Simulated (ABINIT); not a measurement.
## Beyond one shot: K2S (Fm-3m)

How far does self-consistency move the gap of K2S (Fm-3m)?

Main program and level: ABINIT 10.8.3; PBE and many-body steps on it, plane waves.

## Step 1: The starting structure

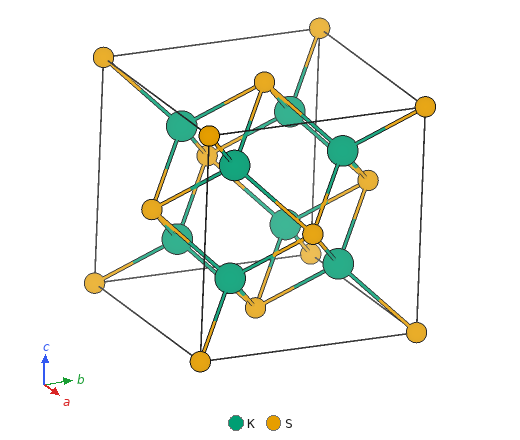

The starting structure, seen slightly off an axis (potassium teal, sulfur orange). This picture shows the conventional cell, with its axes. Some periodic images of atoms are drawn too.

Structure file:

```cif
data_structure
_symmetry_space_group_name_H-M 'Fm-3m'
_symmetry_Int_Tables_number 225
_cell_length_a 7.3910
_cell_length_b 7.3910
_cell_length_c 7.3910
_cell_angle_alpha 90.000
_cell_angle_beta 90.000
_cell_angle_gamma 90.000
_cell_volume 403.75
loop_
_atom_site_label
_atom_site_type_symbol
_atom_site_symmetry_multiplicity
_atom_site_Wyckoff_symbol
_atom_site_fract_x
_atom_site_fract_y
_atom_site_fract_z
_atom_site_occupancy
K1 K 8 c 0.25000 0.75000 0.75000 1
S1 S 4 a 0.00000 0.00000 0.00000 1
```

The cell and positions come from the Crystallography Open Database and are kept as given unless a step says otherwise.

## Step 2: Empty states on the mesh, 2×2×2 mesh, 84 bands

This step: ABINIT 10.8.3; DFT, PBE, plane waves, norm-conserving pseudopotentials.

The sums over transitions need many empty states on a uniform mesh; this step solves for them.

File run.abi:

```
acell 3*1.0 Angstrom
rprim 
  -0.000000000000 3.695500000000 3.695500000000
  3.695500000000 -0.000000000000 3.695500000000
  3.695500000000 3.695500000000 -0.000000000000
ntypat 2
znucl 19 16
natom 3
typat 1 1 2
xred 
  0.250000000000 0.250000000000 0.250000000000
  0.750000000000 0.750000000000 0.750000000000
  0.000000000000 0.000000000000 0.000000000000
pp_dirpath "pseudos"
pseudos "K.upf, S.upf"
ecut 33
ngkpt 2 2 2
nshiftk 1
shiftk 0 0 0
kptopt 1
chksymbreak 0
iscf -2
irdden 1
istwfk *1
nband 84
nbdbuf 6
tolwfr 1e-09
nstep 60
prtvol 0
indata_prefix "in"
outdata_prefix "out"
tmpdata_prefix "tmp"
```

On the command line:

```
$ OMP_NUM_THREADS=1 mpirun -n 4 abinit run.abi > log
```

Numbers of over 12 decimals in the logs are rounded to 6 here.

The program printed:

```text
.Version 10.8.3 of ABINIT. v10.8.2 released Aug 2026.

 Symmetries : space group Fm -3 m (#225); Bravais cF (face-center cubic)
[... echo of the input left out ...]
== DATASET  1 ==================================================================
-   mpi_nproc: 4, omp_nthreads: 1 (-1 if OMP is not activated)
-    --> not optimal distribution: autoparal keyword recommended in input file <--

--- !DatasetInfo
iteration_state: {dtset: 1, }
dimensions: {natom: 3, nkpt: 3, mband: 84, nsppol: 1, nspinor: 1, nspden: 1, mpw: 6218, }
cutoff_energies: {ecut:  33.0, pawecutdg:  -1.0, }
[...]
1.23358    1.23358    1.23358    1.29179    1.29179    1.29179    1.38494    1.38494
   1.38494    1.40669    1.40669    1.44158    1.44158    1.45274    1.56431    1.56431
   1.56436    1.57628    1.57628    1.57695
 prteigrs : prtvol=0 or 1, do not print more k-points.

== END DATASET(S) ==============================================================
================================================================================

 -outvars: echo values of variables after computation  --------
            nband          84
             nkpt           3
          spgroup         225
 [... the other variables as echoed above ...]

 Calculation completed.
```

The job ended after 18 s (4 MPI ranks of Arm Neoverse V1, shared host; peak memory 0.32 GiB).

Numbers from this step:

| Quantity | Value |
| --- | --- |
| gap | 2.395 eV |
| k of the valence top | 0.5, 0.5, 0 |
| k of the conduction bottom | 0, 0, 0 |
| least direct gap | 2.597 eV |
| k points computed | 3 |
| lowest point of the top converged band, above the valence top | 37.72 eV |

On this mesh the gap is 2.395 eV.

The density comes from a self-consistent run that is not shown.

## Step 3: Screening, 2×2×2 mesh, 78 bands, screening to 106.1 eV

The RPA dielectric matrix is built and inverted for each q.

This step: RPA screening on PBE, plane waves, norm-conserving pseudopotentials.

run.abi: that of step 2 with these lines changed.

```diff
@@ -21,10 +21,11 @@
 chksymbreak 0
-iscf -2
-irdden 1
 istwfk *1
-nband 84
-nbdbuf 6
-tolwfr 1e-09
-nstep 60
-prtvol 0
+occopt 1
+irdwfk 1
+optdriver 3
+nband 78
+ecuteps 3.9
+inclvkb 2
+awtr 1
+symchi 1
 indata_prefix "in"
```

The program printed:

```text
.Version 10.8.3 of ABINIT. v10.8.2 released Aug 2026.

 Symmetries : space group Fm -3 m (#225); Bravais cF (face-center cubic)
[... echo of the input left out ...]
== DATASET  1 ==================================================================
-   mpi_nproc: 4, omp_nthreads: 1 (-1 if OMP is not activated)

--- !DatasetInfo
iteration_state: {dtset: 1, }
dimensions: {natom: 3, nkpt: 3, mband: 78, nsppol: 1, nspinor: 1, nspden: 1, mpw: 6218, }
cutoff_energies: {ecut:  33.0, pawecutdg:  -1.0, }
electrons: {nelect:   2.40000000E+01, charge:   0.00000000E+00, occopt:   1.00000000E+00, tsmear:   1.00000000E-02, }

 SCREENING: Calculation of the susceptibility and dielectric matrices

 Based on a program developped by R.W. Godby, V. Olevano, G. Onida, and L. Reining.
 Incorporated in ABINIT by V. Olevano, G.-M. Rignanese, and M. Torrent.
.Using double precision arithmetic ; gwpc =  8

[... cell and pseudopotentials left out ...]
--------------------------------------------------------------------------------

 ==== K-mesh for the wavefunctions ====
 Number of points in the irreducible wedge :     3
[... list of points left out ...]
 Together with 48 symmetry operations and time-reversal symmetry
 yields     8 points in the full Brillouin Zone.

 ==== Q-mesh for the screening function ====
 Number of points in the irreducible wedge :     3
[... list of points left out ...]
 Together with 48 symmetry operations and time-reversal symmetry
 yields     8 points in the full Brillouin Zone.

 setmesh: FFT mesh size selected  =    36x   36x   36
          total number of points  =        46656

 vcoul_init : cutoff-mode = AUXILIARY_FUNCTION
 q-points for optical limit:   1
     1)      0.000010    0.000020    0.000030

- screening: taking advantage of time-reversal symmetry
- Maximum band index for partially occupied states nbvw = 12
- Remaining bands to be divided among processors   nbcw = 66
- Number of bands treated by each node ~16

 Number of electrons calculated from density =   24.0000; Expected =   24.0000
 average of density, n =  0.035234
 r_s =    1.8923
 omega_plasma =   18.1067 [eV]

 calculating chi0 at frequencies [eV] :
  1    0.000000E+00    0.000000E+00
  2    0.000000E+00    1.810665E+01

--------------------------------------------------------------------------------
  q-point number  1        q = ( 0.000000, 0.000000, 0.000000) [r.l.u.]
--------------------------------------------------------------------------------
[... chi0 elements left out ...]
 For q-point:  0.000010 0.000020 0.000030
  dielectric constant =   3.5103
  dielectric constant without local fields =   4.2850

  Average fulfillment of the sum rule on Im[epsilon] for q-point    1 :     57.49  [%]
[... wings left out ...]
  q-point number  2        q = ( 0.500000, 0.000000, 0.000000) [r.l.u.]
--------------------------------------------------------------------------------
[... chi0 elements left out ...]
  Average fulfillment of the sum rule on Im[epsilon] for q-point    2 :     64.51  [%]

 [... 1 further q-points ...]
```

It took 6.5 s on 4 MPI ranks; peak memory 0.72 GiB.

This step gave:

```yaml
eps_infinity_with_local_fields_on_this_mesh_along_the_program_s_q_direction: 3.510
the_same_without_local_fields: 4.285
plasma_frequency: 18.11 eV
plane_waves_in_the_screening_matrix: 259
```

Local fields lower ε∞ by 18 %. On a Γ-centred mesh this coarse the value itself is usually too large, while a short band sum pulls it down.

## Step 4: G0W0

The self-energy is evaluated for the states that the input lists, and the levels follow from it, in one-shot runs by the linearised quasiparticle equation.

This step: G0W0 on PBE, plane waves, norm-conserving pseudopotentials.

run.abi: that of step 3 with these lines changed.

```diff
@@ -24,8 +24,17 @@
 irdwfk 1
-optdriver 3
+optdriver 4
 nband 78
+gwcalctyp 0
+ecutsigx 33
+symsigma 1
+nkptgw 2
+kptgw 
+  0.5000000000 0.5000000000 0.0000000000
+  0.0000000000 0.0000000000 0.0000000000
+bdgw 
+  11 14
+  10 15
 ecuteps 3.9
-inclvkb 2
-awtr 1
-symchi 1
+irdscr 1
+ppmodel 1
 indata_prefix "in"
```

The program printed:

```text
.Version 10.8.3 of ABINIT. v10.8.2 released Aug 2026.

 Symmetries : space group Fm -3 m (#225); Bravais cF (face-center cubic)
[... echo of the input left out ...]
== DATASET  1 ==================================================================
-   mpi_nproc: 4, omp_nthreads: 1 (-1 if OMP is not activated)

--- !DatasetInfo
iteration_state: {dtset: 1, }
dimensions: {natom: 3, nkpt: 3, mband: 78, nsppol: 1, nspinor: 1, nspden: 1, mpw: 6218, }
cutoff_energies: {ecut:  33.0, pawecutdg:  -1.0, }
electrons: {nelect:   2.40000000E+01, charge:   0.00000000E+00, occopt:   1.00000000E+00, tsmear:   1.00000000E-02, }

 SIGMA: Calculation of the GW corrections

 Based on a program developped by R.W. Godby, V. Olevano, G. Onida, and L. Reining.
 Incorporated in ABINIT by V. Olevano, G.-M. Rignanese, and M. Torrent.
.Using double precision arithmetic ; gwpc =  8

[... cell and pseudopotentials left out ...]
--------------------------------------------------------------------------------

 ==== K-mesh for the wavefunctions ====
 Number of points in the irreducible wedge :     3
[... list of points left out ...]
 Together with 48 symmetry operations and time-reversal symmetry
 yields     8 points in the full Brillouin Zone.

 ==== Q-mesh for screening function ====
 Number of points in the irreducible wedge :     3
[... list of points left out ...]
 Together with 48 symmetry operations and time-reversal symmetry
 yields     8 points in the full Brillouin Zone.

 vcoul_init : cutoff-mode = AUXILIARY_FUNCTION
 q-points for optical limit:   1
     1)      0.000010    0.000020    0.000030
 setmesh: FFT mesh size selected  =    54x   54x   54
          total number of points  =       157464

 Number of electrons calculated from density =   24.0000; Expected =   24.0000
 average of density, n =  0.035234
 r_s =    1.8923
 omega_plasma =   18.1067 [eV]

 === KS Band Gaps ===
  >>>> For spin  1
   Minimum direct gap =   2.5968 [eV], located at k-point      :   0.0000  0.0000  0.0000
   Fundamental gap    =   2.3953 [eV], Top of valence bands at :   0.5000  0.5000  0.0000
                                       Bottom of conduction at :   0.0000  0.0000  0.0000
 SIGMA fundamental parameters:
 PLASMON POLE MODEL  1
 number of plane-waves for SigmaX                 6183
 number of plane-waves for SigmaC and W            259
 number of plane-waves for wavefunctions          6183
 number of bands                                    78
 number of independent spin polarizations            1
 number of spinorial components                      1
 number of k-points in IBZ                           3
 number of q-points in IBZ                           3
 number of symmetry operations                      48
 number of k-points in BZ                            8
 number of q-points in BZ                            8
 number of frequencies for dSigma/dE                 9
 frequency step for dSigma/dE [eV]                0.25
 number of omega for Sigma on real axis              0
 max omega for Sigma on real axis  [eV]           0.00
 zcut for avoiding poles [eV]                     0.10

 EPSILON^-1 parameters (SCR file):
 dimension of the eps^-1 matrix on file            259
 dimension of the eps^-1 matrix used               259
 number of plane-waves for wavefunctions          6183
 number of bands                                    78
 number of q-points in IBZ                           3
 number of frequencies                               2
 number of real frequencies                          1
 number of imag frequencies                          1

 matrix elements of self-energy operator (all in [eV])

 Perturbative Calculation

--- !SelfEnergy_ee
iteration_state: {dtset: 1, }
kpoint     : [   0.500,    0.500,    0.000, ]
spin       : 1
KS_gap     :    3.516
QP_gap     :    4.837
Delta_QP_KS:    1.321
data: !SigmaeeData |
     Band     E0 <VxcDFT>   SigX SigC(E0)      Z dSigC/dE  Sig(E)    E-E0       E
       11   1.680 -12.042 -15.038   2.015   0.786  -0.273 -12.813  -0.770   0.910
       12   1.680 -12.042 -15.038   2.015   0.786  -0.273 -12.813  -0.770   0.910
       13   5.196  -5.893  -2.507  -2.734   0.845  -0.184  -5.342   0.551   5.747
       14   6.983  -8.456  -3.827  -2.941   0.835  -0.197  -7.046   1.410   8.393

--- !SelfEnergy_ee
iteration_state: {dtset: 1, }
kpoint     : [   0.000,    0.000,    0.000, ]
spin       : 1
KS_gap     :    2.597
QP_gap     :    3.910
Delta_QP_KS:    1.313
data: !SigmaeeData |
     Band     E0 <VxcDFT>   SigX SigC(E0)      Z dSigC/dE  Sig(E)    E-E0       E
       10   1.479 -11.640 -14.598   1.993   0.786  -0.272 -12.398  -0.759   0.720
       11   1.479 -11.640 -14.598   1.993   0.786  -0.272 -12.398  -0.759   0.720
       12   1.479 -11.640 -14.598   1.993   0.786  -0.272 -12.398  -0.759   0.720
       13   4.075  -6.259  -2.801  -2.799   0.841  -0.189  -5.704   0.554   4.630
       14   7.147  -8.988  -4.067  -2.897   0.835  -0.198  -7.298   1.689   8.837
       15   7.147  -8.988  -4.067  -2.897   0.835  -0.198  -7.298   1.689   8.837

== END DATASET(S) ==============================================================
================================================================================

 -outvars: echo values of variables after computation  --------
           etotal      0.0000000000E+00
            nband          78
             nkpt           3
          spgroup         225
 [... the other variables as echoed above ...]

 Calculation completed.
```

Wall time 5.8 s (4 MPI ranks); peak memory 0.87 GiB; 23 s of CPU time.

Numbers from this step:

| Item | Value |
| --- | --- |
| G0W0 gap on the points computed | 3.720 eV |
| starting gap on the mesh | 2.395 eV |
| k of the valence top | 0.5, 0.5, 0 |
| k of the conduction bottom | 0, 0, 0 |
| Z at the valence top | 0.786 |
| Z at the conduction bottom | 0.841 |
| least direct G0W0 gap on the computed points | 3.91 eV |

The gap on the mesh goes from 2.40 eV to 3.72 eV, a correction of +1.32 eV.

## Step 5: evGW0, cycle 1

This step: evGW0 on PBE, plane waves, norm-conserving pseudopotentials.

run.abi: that of step 4 with these lines changed.

```diff
@@ -26,12 +26,14 @@
 nband 78
-gwcalctyp 0
+gwcalctyp 10
 ecutsigx 33
 symsigma 1
-nkptgw 2
+nkptgw 3
 kptgw 
+  0.0000000000 0.0000000000 0.0000000000
+  0.5000000000 0.0000000000 0.0000000000
   0.5000000000 0.5000000000 0.0000000000
-  0.0000000000 0.0000000000 0.0000000000
 bdgw 
-  11 14
-  10 15
+  10 18
+  10 18
+  10 18
 ecuteps 3.9
```

The program printed:

```text
.Version 10.8.3 of ABINIT. v10.8.2 released Aug 2026.

 Symmetries : space group Fm -3 m (#225); Bravais cF (face-center cubic)
[... echo of the input left out ...]
== DATASET  1 ==================================================================
-   mpi_nproc: 4, omp_nthreads: 1 (-1 if OMP is not activated)

--- !DatasetInfo
iteration_state: {dtset: 1, }
dimensions: {natom: 3, nkpt: 3, mband: 78, nsppol: 1, nspinor: 1, nspden: 1, mpw: 6218, }
cutoff_energies: {ecut:  33.0, pawecutdg:  -1.0, }
electrons: {nelect:   2.40000000E+01, charge:   0.00000000E+00, occopt:   1.00000000E+00, tsmear:   1.00000000E-02, }

 SIGMA: Calculation of the GW corrections

 Based on a program developped by R.W. Godby, V. Olevano, G. Onida, and L. Reining.
 Incorporated in ABINIT by V. Olevano, G.-M. Rignanese, and M. Torrent.
.Using double precision arithmetic ; gwpc =  8

[... cell and pseudopotentials left out ...]
--------------------------------------------------------------------------------

 ==== K-mesh for the wavefunctions ====
 Number of points in the irreducible wedge :     3
[... list of points left out ...]
 Together with 48 symmetry operations and time-reversal symmetry
 yields     8 points in the full Brillouin Zone.

 ==== Q-mesh for screening function ====
 Number of points in the irreducible wedge :     3
[... list of points left out ...]
 Together with 48 symmetry operations and time-reversal symmetry
 yields     8 points in the full Brillouin Zone.

 vcoul_init : cutoff-mode = AUXILIARY_FUNCTION
 q-points for optical limit:   1
     1)      0.000010    0.000020    0.000030
 setmesh: FFT mesh size selected  =    54x   54x   54
          total number of points  =       157464

 Number of electrons calculated from density =   24.0000; Expected =   24.0000
[...]
--- !SelfEnergy_ee
iteration_state: {dtset: 1, }
kpoint     : [   0.500,    0.000,    0.000, ]
spin       : 1
KS_gap     :    4.798
QP_gap     :    6.197
Delta_QP_KS:    1.399
data: !SigmaeeData |
     Band     E_DFT   <VxcDFT>   E(N-1)  <Hhartree>   SigX  SigC[E(N-1)]    Z     dSigC/dE  Sig[E(N)]  DeltaE  E(N)_pert E(N)_diago
[...]
--- !SelfEnergy_ee
iteration_state: {dtset: 1, }
kpoint     : [   0.500,    0.500,    0.000, ]
spin       : 1
KS_gap     :    3.516
QP_gap     :    4.837
Delta_QP_KS:    1.321
data: !SigmaeeData |
     Band     E_DFT   <VxcDFT>   E(N-1)  <Hhartree>   SigX  SigC[E(N-1)]    Z     dSigC/dE  Sig[E(N)]  DeltaE  E(N)_pert E(N)_diago
[...]
17     9.286    -8.436     9.286    17.722    -3.485    -3.236     0.830    -0.205    -7.013     1.423    10.709    11.001
       18     9.286    -8.436     9.286    17.722    -3.485    -3.236     0.830    -0.205    -7.013     1.423    10.709    11.001

 New Fermi energy :        9.985721E-02 Ha ,    2.717253E+00 eV

 === QP Band Gaps ===
  >>>> For spin  1
   Minimum direct gap =   4.2205 [eV], located at k-point      :   0.0000  0.0000  0.0000
   Fundamental gap    =   4.0346 [eV], Top of valence bands at :   0.5000  0.5000  0.0000
                                       Bottom of conduction at :   0.0000  0.0000  0.0000

 writing QP data on file : out_QPS

 Convergence of QP corrections
 >>>>> For spin  1 <<<<<
.  kptgw no:  1; Maximum DeltaE = (   0.000   0.000) for band index:  6
.  kptgw no:  2; Maximum DeltaE = (   1.567   0.001) for band index:  8
.  kptgw no:  3; Maximum DeltaE = (   1.277   0.000) for band index:  6

== END DATASET(S) ==============================================================
================================================================================

 -outvars: echo values of variables after computation  --------
           etotal      0.0000000000E+00
            nband          78
             nkpt           3
          spgroup         225
 [... the other variables as echoed above ...]

 Calculation completed.
```

Wall time 12 s (4 MPI ranks); peak memory 0.99 GiB.

This step gave:

| Property | Result |
| --- | --- |
| quasiparticle gap on the points computed | 4.035 eV |
| gap of the density functional on the mesh | 2.395 eV |
| k of the valence top | 0.5, 0.5, 0 |
| k of the conduction bottom | 0, 0, 0 |
| Z at the valence top | 0.786 |
| Z at the conduction bottom | 0.841 |
| least direct quasiparticle gap on the computed points | 4.221 eV |

Against G0W0 in ABINIT (2×2×2 mesh, 78 bands, screening to 106.1 eV, Godby-Needs plasmon pole), the gap moves by +0.315 eV. This first cycle still uses the starting levels; it takes the full correction, at all points of the mesh, and its linearised value is 3.720 eV.

## Step 6: evGW0, cycle 2

The corrected levels of the last cycle go back in.

run.abi: that of step 5 with these lines changed.

```diff
@@ -41,2 +41,3 @@
 ppmodel 1
+irdqps 1
 indata_prefix "in"
```

The program printed:

```text
.Version 10.8.3 of ABINIT. v10.8.2 released Aug 2026.

 Symmetries : space group Fm -3 m (#225); Bravais cF (face-center cubic)
[... echo of the input left out ...]
== DATASET  1 ==================================================================
-   mpi_nproc: 4, omp_nthreads: 1 (-1 if OMP is not activated)

--- !DatasetInfo
iteration_state: {dtset: 1, }
dimensions: {natom: 3, nkpt: 3, mband: 78, nsppol: 1, nspinor: 1, nspden: 1, mpw: 6218, }
cutoff_energies: {ecut:  33.0, pawecutdg:  -1.0, }
[...]
Convergence of QP corrections
 >>>>> For spin  1 <<<<<
.  kptgw no:  1; Maximum DeltaE = (   0.000   0.000) for band index:  5
.  kptgw no:  2; Maximum DeltaE = (  -0.110   0.000) for band index:  9
.  kptgw no:  3; Maximum DeltaE = (  -0.080   0.000) for band index:  7

== END DATASET(S) ==============================================================
================================================================================

 -outvars: echo values of variables after computation  --------
           etotal      0.0000000000E+00
            nband          78
             nkpt           3
          spgroup         225
 [... the other variables as echoed above ...]

 Calculation completed.
```

Wall time 12 s (4 MPI ranks); peak memory 0.93 GiB; 47 s of CPU time.

This step gave:

* quasiparticle gap on the points computed: 3.928 eV
* gap of the density functional on the mesh: 2.395 eV
* k of the valence top: 0.5, 0.5, 0
* k of the conduction bottom: 0, 0, 0
* least direct quasiparticle gap on the computed points: 4.117 eV

Against the cycle before, the gap moves by −0.107 eV.

[end of part 1 of 3]

[Paths, hosts, dates, memory and timing lines, banners, echoed tables and standing remarks are left out of the program output.]

[Logs are printed without paths, hosts, clocks, repeated set-up lines and the standing remarks that a program may print on its own settings, such as how far it seeks lower states.]

[Runs of the session that timed out or met a known fault of the program may be left out.]

[Hosts, paths, dates, database ids (printed as entryN), source tags and the programs' standing remarks are cut or masked in the printed files.]

[G0W0 gaps are taken among the corrected bands and points alone; a level outside them can change the order at an edge.]

[Where the unnamed code stands beside ABINIT at settings called matched, ABINIT's density can come from a denser mesh and the files from another edition; pairs whose starting gaps differed by over 0.03 eV were left out, so agreement reads better than it is.]
